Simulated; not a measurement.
# Infrared spectrum of KMgH₃ from first principles

KMgH₃ (space group Pm3̄m, No. 221); a = 3.914 Å. The modes were computed with LDA by linear response (a plane-wave cutoff of 1143 eV and 8 × 8 × 8 k-points), at the computed lattice constants. Each line is drawn with a width of 6 cm⁻¹, chosen for the plot; the lines are those of transverse modes, and the longitudinal ones of polar modes lie higher.

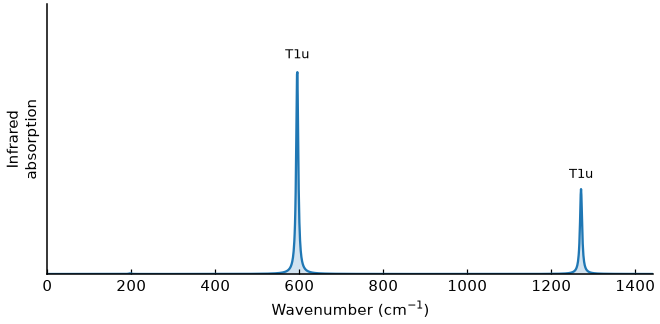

The primitive cell has five atoms, so there are 12 optical modes at the zone centre; they fall on four frequencies. In the infrared spectrum the T1u mode at 594.9 cm⁻¹ stands out. No mode appears in both spectra, as must be in a crystal with inversion symmetry. The mode at 637 cm⁻¹ has next to no strength in either spectrum. The vibrations raise the dielectric constant from 3.81 (electrons alone) to 9.00.

Cost of the run (DFPT phonons and Raman tensors, LDA, KMgH3, 5 atoms, k-mesh 8×8×8, cutoff 1142.9 eV): 7.4 min of wall time on 4 threads of Arm Neoverse N1, shared host.
